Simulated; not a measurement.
# LiTaF6 (R-3):H_i (+1), local modes and isotope shifts

Which modes are local to H_i in LiTaF6 (R-3), and how do they shift with mass?

Program: an electronic-structure code. Level of theory: plane-wave PAW DFT, PBEsol; finite-displacement force constants among the atoms nearest to a defect, the others at rest. Results are calculated unless marked as measured.

## (1) Set-up

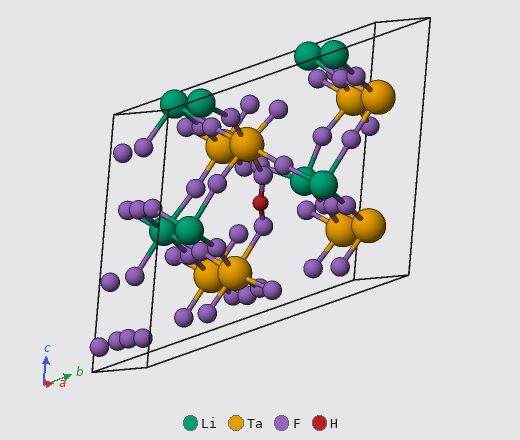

Start, viewed slightly off an axis; lithium teal, tantalum orange, fluorine purple, hydrogen red. Bonds to atoms that aren't drawn are left out.

The cell holds 65 atoms: 8 Li, 8 Ta, 48 F and 1 H. Cell: a = 11.134 Å, b = 11.134 Å, c = 11.134 Å, α = 60.0°, β = 60.0°, γ = 60.0°. It derives from LiTaF6 (space group R-3). Nearest the centre at fractional (0.313, 0.606, 0.767): H65 at 0.91 Å, F31 at 1.20 Å, F27 at 1.58 Å, Li25 at 1.80 Å, F32 at 1.86 Å, F29 at 2.88 Å, F30 at 3.11 Å, Ta58 at 3.14 Å. The cell carries charge +1.

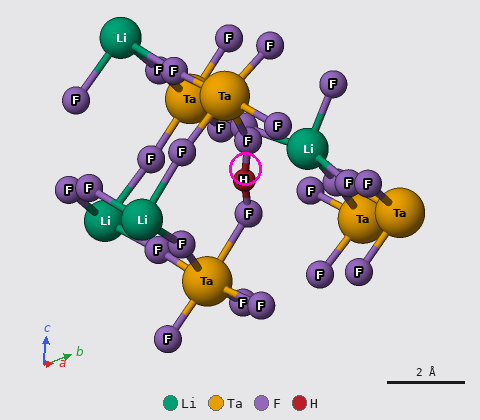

The atoms within 5 Å of the centre. A ring marks the centre wherever it is empty.

The cell's shortest repeat is 11.1 Å.

## (2) Vibrational modes, charge +1

Forces under small displacements give the force constants. A mode that lives on the defect needs only the atoms around it, at up to six displacements each.

The 5 atoms nearest to the defect's starting centre are displaced in turn, the others stay at rest.

Contents of phon.qp1/input.yaml:

```yaml
crystal:
  lattice:
    - [5.56337654, 3.21201698, 9.09339948]
    - [-5.56337654, 3.21201698, 9.09339948]
    - [0.0, -6.42403385, 9.09339952]
  atoms:
    - { symbol: Li, position: [0.24545858375, 0.24887209738, 0.24919885076] }
    - { symbol: Ta, position: [-0.00686862955, 0.00555952224, 0.00468880169] }
    - { symbol: F, position: [0.37078737324, 0.11841913831, 0.38246011245] }
    - { symbol: F, position: [0.12650531409, 0.38134259928, 0.37425138318] }
    - { symbol: F, position: [0.38655741219, 0.37228359071, 0.113102146] }
    - { symbol: F, position: [0.12342947584, 0.38789516342, 0.11380605958] }
    - { symbol: F, position: [0.372955947, 0.11388864412, 0.12617598752] }
    - { symbol: F, position: [0.10738495623, 0.1330491508, 0.37299610439] }
    - { symbol: Li, position: [0.24586201782, 0.24800593995, 0.75529991828] }
    - { symbol: Ta, position: [-0.00867779676, 0.00770881328, 0.4938446053] }
    - { symbol: F, position: [0.37462156403, 0.11435684902, 0.88452949485] }
    - { symbol: F, position: [0.12331965865, 0.38656674835, 0.87426440956] }
    - { symbol: F, position: [0.38890713046, 0.37025578753, 0.63023285199] }
    - { symbol: F, position: [0.12717465661, 0.38307265957, 0.61668998113] }
    - { symbol: F, position: [0.37329050143, 0.12197665975, 0.62292805402] }
    - { symbol: F, position: [0.11172318303, 0.1284668538, 0.881844201] }
    - { symbol: Li, position: [0.23538505175, 0.7636441371, 0.25096984363] }
    - { symbol: Ta, position: [-0.00134468001, 0.50615198383, -0.00329943701] }
    - { symbol: F, position: [0.37947810705, 0.61590309072, 0.40032703703] }
    - { symbol: F, position: [0.12935967879, 0.87369255477, 0.38833568855] }
    - { symbol: F, position: [0.38149528119, 0.867106669, 0.12374769391] }
    - { symbol: F, position: [0.09693087988, 0.90485827477, 0.14011211214] }
    - { symbol: F, position: [0.35963490105, 0.63542096726, 0.0875160906] }
    - { symbol: F, position: [0.12552712192, 0.62318969774, 0.37419069391] }
    - { symbol: Li, position: [0.2048655343, 0.79464796282, 0.75451572744] }
    - { symbol: Ta, position: [0.00449655456, 0.50056591889, 0.49717201712] }
    - { symbol: F, position: [0.4075207018, 0.58670268352, 0.84761165475] }
    - { symbol: F, position: [0.13327223943, 0.86553260077, 0.90469222995] }
    - { symbol: F, position: [0.36882463368, 0.87956152584, 0.62797539484] }
    - { symbol: F, position: [0.10019623053, 0.90363555246, 0.62660048921] }
    - { symbol: F, position: [0.38873092702, 0.60865849907, 0.64280012616] }
    - { symbol: F, position: [0.11472933997, 0.63444922073, 0.87389973562] }
    - { symbol: Li, position: [0.7552638902, 0.24354844813, 0.24520339187] }
    - { symbol: Ta, position: [0.49784441889, -0.00567194465, 0.00356753325] }
    - { symbol: F, position: [0.88349133334, 0.11083258733, 0.36170993408] }
    - { symbol: F, position: [0.63589028993, 0.36355085792, 0.3872566834] }
    - { symbol: F, position: [0.88051916497, 0.38178355137, 0.11856944268] }
    - { symbol: F, position: [0.60490447567, 0.39816699861, 0.13685119405] }
    - { symbol: F, position: [0.85304718253, 0.14555072138, 0.10298680938] }
    - { symbol: F, position: [0.61218359038, 0.12320772606, 0.37810923588] }
    - { symbol: Li, position: [0.75992530769, 0.23869330038, 0.75218319396] }
    - { symbol: Ta, position: [0.49259353447, 0.00030057448, 0.50258374675] }
    - { symbol: F, position: [0.89542702804, 0.10011829118, 0.86445610538] }
    - { symbol: F, position: [0.64391042119, 0.35810900266, 0.89353038913] }
    - { symbol: F, position: [0.88732347192, 0.37545980722, 0.61945728876] }
    - { symbol: F, position: [0.61914837712, 0.38287740433, 0.6362213704] }
    - { symbol: F, position: [0.8569665917, 0.13803249043, 0.60438705061] }
    - { symbol: F, position: [0.61680481384, 0.11768752551, 0.88391160811] }
    - { symbol: Li, position: [0.750634465, 0.75281795801, 0.25065699171] }
    - { symbol: Ta, position: [0.5082421415, 0.49058467701, 0.00059736495] }
    - { symbol: F, position: [0.88161906477, 0.62083258353, 0.377777223] }
    - { symbol: F, position: [0.61278753531, 0.87596267971, 0.38492747672] }
    - { symbol: F, position: [0.87298823201, 0.88418550666, 0.12695226886] }
    - { symbol: F, position: [0.61823183006, 0.87436280562, 0.12542103094] }
    - { symbol: F, position: [0.87648531267, 0.6248429476, 0.12003450035] }
    - { symbol: F, position: [0.62403769781, 0.61391194522, 0.38820109385] }
    - { symbol: Li, position: [0.75010841706, 0.75325645881, 0.74465493022] }
    - { symbol: Ta, position: [0.51437615811, 0.48425932511, 0.50233602867] }
    - { symbol: F, position: [0.8762447719, 0.6237118311, 0.87719962644] }
    - { symbol: F, position: [0.62038019843, 0.87577747431, 0.879982209] }
    - { symbol: F, position: [0.87459320982, 0.88301989969, 0.61620430101] }
    - { symbol: F, position: [0.6151161135, 0.87991514148, 0.62200370443] }
    - { symbol: F, position: [0.88151461364, 0.62219275189, 0.61775821711] }
    - { symbol: F, position: [0.61880847516, 0.61949850066, 0.87112286619] }
    - { symbol: H, position: [0.41125783271, 0.58468179528, 0.7410439368] }
  host:
    repeats: [2, 2, 2]
    atoms:
      - { symbol: Li, position: [0.5, 0.5, 0.5] }
      - { symbol: Ta, position: [0.0, 0.0, 0.0] }
      # ... 6 more atoms of the perfect host
total_charge: 1
basis:
  ecutwfc: 420
  xc_grid: 2
hamiltonian:
  xc: pbesol
kpoints:
  mp_grid: { grid: [1, 1, 1] }
scf:
  occupations: { method: fermi_dirac, width: 0.01 }
  max_iter: 80
output: {}
checkpoint:
  read: "../qp1.relax_smeared.run"
  write: "../phon.qp1.run"
  compress: false
  write_wavefunctions: false
  write_every: 100000
phonons:
  supercell: [1, 1, 1]
  displaced_sites: [24, 26, 30, 31, 64]
```

Started as:

```
$ dft run input.yaml --threads 4 --pin off --max-ram 7536MiB --backend cpu --events-out ev --progress --plain --runs-dir out
```

Numbers of over 12 decimals in the logs are rounded to 6 here.

The log of the run:

```text
[... repeated set-up lines and file paths are left out, and long positions are rounded to six places ...]
Engine: dft, aarch64-unknown-linux-gnu
Pseudopotentials: kind: paw
Pseudopotential: Li, paw, valence charge 3, recommended cutoff 420 eV (normal), Li.paw
Pseudopotential: Ta, paw, valence charge 13, recommended cutoff 420 eV (normal), Ta.paw
Pseudopotential: F, paw, valence charge 7, recommended cutoff 420 eV (normal), F.paw
Pseudopotential: H, paw, valence charge 1, recommended cutoff 420 eV (normal), H.paw
Functional definition: PBEsol
  exchange = pbesol_x
  correlation = pbesol_c
Crystal: 65 atoms, lattice volume = 974.976 Å³
Basis set: ecut = 420 eV, 19063 PW (Γ), exchange–correlation on 150×150×150 points (8 copies of the dense FFT grid, shifted against one another)
Bands: 297, of which v1, the nominal top of the filled ones, is band 232 counted from 1 (231 counted from 0)
Symmetry: 1 space group operations
k-points: 1
Non-local potential: Li, projectors of the file, l = 0: 3, l = 1: 2, l = 2: 1
Non-local potential: Ta, projectors of the file, l = 0: 3, l = 1: 2, l = 2: 2, l = 3: 1
Non-local potential: F, projectors of the file, l = 0: 2, l = 1: 2, l = 2: 1
Non-local potential: H, projectors of the file, l = 0: 2, l = 1: 1
PAW form: soft (Blöchl's): semilocal exchange-correlation on the pseudo side does not see the compensation charge
PAW frozen core: Ta, regenerated for the run's functional, and the local potential with it (the file was generated under x = pbe(κ = 0.804, μ = 0.219515), c = pbe(β = 0.066725))
PAW frozen core: F, regenerated for the run's functional, and the local potential with it (the file was generated under x = pbe(κ = 0.804, μ = 0.219515), c = pbe(β = 0.066725))
PAW one-centre angular grid: Li, 110 points (default); XC on 64 Gauss nodes
PAW one-centre angular grid: Ta, 590 points (default); XC on 64 Gauss nodes
PAW one-centre angular grid: F, 110 points (default); XC on 64 Gauss nodes
PAW one-centre angular grid: H, 110 points (default); XC on 64 Gauss nodes
Initial density: read from a saved state, or passed on in memory by an earlier SCF of this step, an earlier step, the calling program or the single point that the run made first
Initial wavefunctions: those read from a saved state, or passed on in memory by an earlier step or the calling program
Functional: x = pbesol(κ = 0.804, μ = 0.123457), c = pbesol(β = 0.046)
iter 1 solved again at ethr=1.81e-11 eV; its pass at ethr=3.10e-3 eV (dr2=8.41e-8 eV) is discarded
SCF iter   1: F=—  HF=-118589.187406 eV  |F-HF|=—  |Δ(HF+E_count)|=         —  Δρ=3.64e-6  dr2=8.39e-8  ethr=1.81e-11  ⟨swp⟩=2.0  Hψ=830  notcnv=0
preconditioner: auto → Resta (q_TF=auto, 2.411 Å⁻¹)  ε∞=3.2  [insulator: Δε(μ)=5.665 eV  Ē_g=15.751 eV  σ=0.010 eV  W_gap=1.00  n_scr=258 (ndim 8)  ℏωp=23.3 eV  f_vac=0.284  D(μ)=0.00/eV (n_scr^D=0)  ε∞_Penn≈3.2]
SCF iter   2: F=—  HF=-118589.187406 eV  |F-HF|=—  |Δ(HF+E_count)|=   8.69e-9  Δρ=1.17e-6  dr2=1.19e-8  ethr=1.81e-11  ⟨swp⟩=3.0  Hψ=497  notcnv=0
SCF iter   3: F=—  HF=-118589.187406 eV  |F-HF|=—  |Δ(HF+E_count)|=   2.50e-9  Δρ=5.69e-7  dr2=4.39e-9  ethr=2.56e-12  ⟨swp⟩=2.0  Hψ=476  notcnv=0
SCF iter   4: F=—  HF=-118589.187406 eV  |F-HF|=—  |Δ(HF+E_count)|=   4.22e-9  Δρ=5.00e-7  dr2=1.73e-9  ethr=1.00e-12  ⟨swp⟩=2.0  Hψ=518  notcnv=0
SCF iter   5: F=-118589.187406 eV  HF=-118589.187406 eV  |F-HF|=1.46e-11  |Δ(HF+E_count)|=  7.28e-11  Δρ=7.79e-8  dr2=5.21e-11  ethr=1.00e-12  ⟨swp⟩=4.0  Hψ=1132  notcnv=0
SCF 1 converged in 5 iterations: F = -118589.187406 eV  dr2 = 5.21e-11
[...]
SCF 2 converged in 8 iterations: F = -118589.187398 eV  dr2 = 3.60e-12
[...]
SCF 3 converged in 7 iterations: F = -118589.187397 eV  dr2 = 1.16e-12
[...]
SCF 4 converged in 10 iterations: F = -118589.187362 eV  dr2 = 1.61e-12
[...]
SCF 5 converged in 7 iterations: F = -118589.187354 eV  dr2 = 2.44e-12
[...]
SCF 6 converged in 10 iterations: F = -118589.187380 eV  dr2 = 4.64e-13
[...]
SCF 7 converged in 7 iterations: F = -118589.187377 eV  dr2 = 1.43e-12
[...]
SCF 8 converged in 9 iterations: F = -118589.187398 eV  dr2 = 4.11e-12
[...]
SCF 9 converged in 7 iterations: F = -118589.187394 eV  dr2 = 1.43e-12
[...]
SCF 10 converged in 9 iterations: F = -118589.187394 eV  dr2 = 4.45e-12
[...]
SCF 11 converged in 7 iterations: F = -118589.187400 eV  dr2 = 1.52e-12
[...]
SCF 12 converged in 9 iterations: F = -118589.187394 eV  dr2 = 3.67e-12
[...]
SCF 13 converged in 7 iterations: F = -118589.187394 eV  dr2 = 1.12e-12
[...]
SCF 14 converged in 9 iterations: F = -118589.187379 eV  dr2 = 1.97e-12
[...]
SCF 27 converged in 7 iterations: F = -118589.187393 eV  dr2 = 1.31e-12
[...]
SCF 28 converged in 10 iterations: F = -118589.187388 eV  dr2 = 1.21e-12
[...]
SCF 29 converged in 7 iterations: F = -118589.187389 eV  dr2 = 1.86e-12
[...]
SCF 30 converged in 10 iterations: F = -118589.187385 eV  dr2 = 1.68e-12
[...]
SCF 31 converged in 7 iterations: F = -118589.187381 eV  dr2 = 1.81e-12
SCF converged after 5 iterations
Free energy (F): -118589.187406 eV
Harris-Foulkes:  -118589.187406 eV  (|F-HF|=1.46e-11)
Internal energy: -118589.187406 eV  (E = F + TS)
E sigma→0 (E₀):  -118589.187406 eV
Fermi energy:    2.122799 eV
--- Per-component energies (eV) ---
  E_band       = -6079.875496
  E_kinetic    = 12932.756510
  E_local      = -47596.036029  (includes V_loc(G=0)·N_el)
  E_nonlocal   = 3410.456451
  E_hartree    = 17955.111401
  E_xc         = -5563.324330
  E_vxc        = -6564.105023  (∫ρ·V_xc dr)
  E_paw        = -75632.631072  (= ΣΔE_a)
  E_vpaw       = -4173.268537  (= ΣTr[D̂ρ^β])
  E_aug_tail   = 0.098536  (compensation charges beyond the density's cutoff)
  E_ewald      = -24099.365292
  E_core_change = 3.746418  (= ΣΔE_core)
  E_smearing   = -0.000000  (= −TS)
  E_closure    = 0.000000  (closes the sum)
  E_deformation_potential = 9.866032  (in the stress; not in F)
  Σ components = -118589.187406   (vs F -118589.187406, Δ=0.00e0)
--- Forces (eV/Å), atoms counted from 1 ---
  atom   1  Li    -0.00060040    -0.00056610     0.00040851
  atom   2  Ta    -0.00119090     0.00135453    -0.00187476
  [... 22 atoms left out ...]
  atom  25  Li     0.00074892    -0.00112839     0.00006398
  [... 1 atom left out ...]
  atom  27  F      0.00034567     0.00025704    -0.00062014
  atom  28  F     -0.00037130     0.00038957     0.00089814
  atom  29  F      0.00041506     0.00131918     0.00037533
  atom  30  F     -0.00085524     0.00089388    -0.00053475
  atom  31  F      0.00059727    -0.00001134    -0.00095360
  atom  32  F      0.00024796     0.00150626     0.00066367
  [... 13 atoms left out ...]
  atom  46  F     -0.00011123     0.00047792    -0.00136739
  [... 11 atoms left out ...]
  atom  58  Ta     0.00023005    -0.00008770     0.00113116
  [... 6 atoms left out ...]
  atom  65  H     -0.00218236    -0.00014741     0.00082155
  max |Σ_I F_I| component: 9.51e-6 eV/Å
--- Band table (eV) ---
  k-point 0: bands = ["-67.5780", "-67.4557", "-67.0861", "-67.0500", [... 289 left out ...] "12.3334", "12.3364", "12.3496", "12.4511"]
--- Phonons: 30 displaced members + reference (amplitude 0.0025 Å, Σ member SCF iterations 247) ---
  symmetry images taken by strict's conditions (phonons.symmetry_images: auto; settled by no image being taken that strict refuses)
  force constants formed among 5 of 65 sites (Li 24, F 26, F 30, F 31, H 64); the other 60 at rest. The modes move the named sites alone.
  the frequencies, the zero-point energy and the sums are of the block with the acoustic sum rule laid on its rows. Row sums over every site: 2.8e-4 eV/Å² at the most
  transpose residual: 1.4e-4 eV/Å²
  largest component of a force at the reference: 2.2e-3 eV/Å on a named site, 3.2e-3 eV/Å on a site at rest
  frequencies among the named sites at Γ of the cell (cm⁻¹): 147.83 159.23 184.50 190.25 191.89 269.53 274.73 339.48 348.78 431.95 552.66 677.86 960.02 1247.57 1635.87
  unstable modes among the named sites: 0
  frequencies as built, with no sum rule (cm⁻¹): 147.82 159.23 184.50 190.25 191.89 269.54 274.73 339.49 348.79 431.96 552.66 677.86 960.01 1247.56 1635.87
  zero-point energy: 0.471894 eV/cell   skipped modes (ω ≤ 0): 0
  not written: the harmonic force-constant file, the file of eigenvectors (these modes' are written with the force constants), the density of states and the dispersion, which are of every site
```

Wall time 3.2 min (4 threads of Arm Neoverse V2, shared host); peak memory 1.2 GiB.

Frequencies (cm⁻¹): 148, 159, 184, 190, 192, 270, 275, 339, 349, 432, 553, 678, 960, 1248, 1636.

The highest modes, neighbours within 0.3 cm⁻¹ together, with the atoms that hold the largest share of the mass-weighted motion:

| mode (cm⁻¹) | modes | mostly on | share |
| --- | --- | --- | --- |
| 1636 | 1 | H65 | 0.97 |
| 1248 | 1 | H65 | 0.96 |
| 960 | 1 | H65 | 0.97 |
| 678 | 1 | 2 F atoms | 0.97 |
| 553 | 1 | F32 | 0.99 |
| 432 | 1 | Li25 | 0.99 |
| 349 | 1 | 2 F atoms | 0.90 |
| 339 | 1 | Li25 | 0.88 |
| 275 | 1 | 2 F atoms | 0.96 |
| 270 | 1 | Li25 | 0.99 |
| 192 | 1 | 3 F atoms | 0.99 |
| 190 | 1 | F32 | 0.92 |

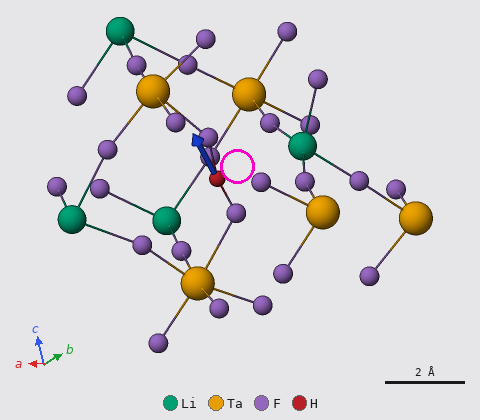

Displacements in the mode at 1636 cm⁻¹; arrows are exaggerated. A ring marks the centre wherever it is empty.

The same force constants with one atom's mass changed (harmonic; one of equivalent atoms and modes; a selection: the three modes with most weight on each atom were tried, and rows pass where the shift fits the atom's share). 0.113 u is the muon, whose zero-point motion makes the harmonic value poor.

| atom | mass (u) | new mass (u) | mode (cm⁻¹) | with the new mass (cm⁻¹) | old over new |
| --- | --- | --- | --- | --- | --- |
| H65 | 1.008 | 0.113 | 1636 | 4820 | 0.339 |
| H65 | 1.008 | 0.113 | 1248 | 3663 | 0.341 |
| H65 | 1.008 | 0.113 | 960 | 2819 | 0.341 |
| H65 | 1.008 | 2.014 | 1636 | 1175 | 1.392 |
| H65 | 1.008 | 2.014 | 1248 | 900 | 1.386 |
| H65 | 1.008 | 2.014 | 960 | 691 | 1.388 |
| H65 | 1.008 | 3.016 | 1636 | 979 | 1.672 |
| H65 | 1.008 | 3.016 | 1248 | 754 | 1.654 |
| H65 | 1.008 | 3.016 | 960 | 578 | 1.661 |
| Li25 | 6.940 | 6.015 | 432 | 464 | 0.931 |

## (3) Results

| Property | Result |
| --- | --- |
| atoms displaced | 5 |
| highest modes | 1636, 1248, 960, 678 cm⁻¹ |
| highest mode lies on | H65, share 0.97 |

**Reading.** The highest mode among the displaced atoms lies at 1636 cm⁻¹, with a share of 0.97 on H65. More than 3 % above the host's highest zone-centre mode (698 cm⁻¹, from a linear-response run of the host's unit cell, which may be at another functional or a lower cutoff, so it is good to some per cent) lie 1636 cm⁻¹ (H65), 1248 cm⁻¹ (H65), 960 cm⁻¹ (H65). A mode above the host's spectrum can't spread into the crystal, and holding atoms can only lower the highest mode, so that one is local unless the host has higher modes off the zone centre. In the relaxed cell the nearest neighbours of H65 are F31 at 1.12 Å, F27 at 1.18 Å and Li25 at 2.32 Å. Deuterium moves the 1636 cm⁻¹ mode to 1175 cm⁻¹, a ratio of 1.392 against √2 = 1.414 for a hydrogen on a fixed wall. These values are harmonic: anharmonicity lowers a free stretch of hydrogen by some per cent, and for hydrogen in a short hydrogen bond or a bridge it is much larger. Limits: harmonic modes at zero temperature, the far atoms held, one cell of 65 atoms sampled at the zone centre, and PBEsol's own bond lengths, which move frequencies by a few per cent.

[Logs are printed without paths, hosts, clocks, repeated set-up lines and the standing remarks that a program may print on its own settings, such as how far it seeks lower states.]

[Hosts, paths, dates, database ids (printed as entryN), source tags and the programs' standing remarks are cut or masked in the printed files.]

[For some hosts the program warned that the k-mesh of the response run may be too coarse for force constants and the static dielectric constant; such warnings are not shown here.]
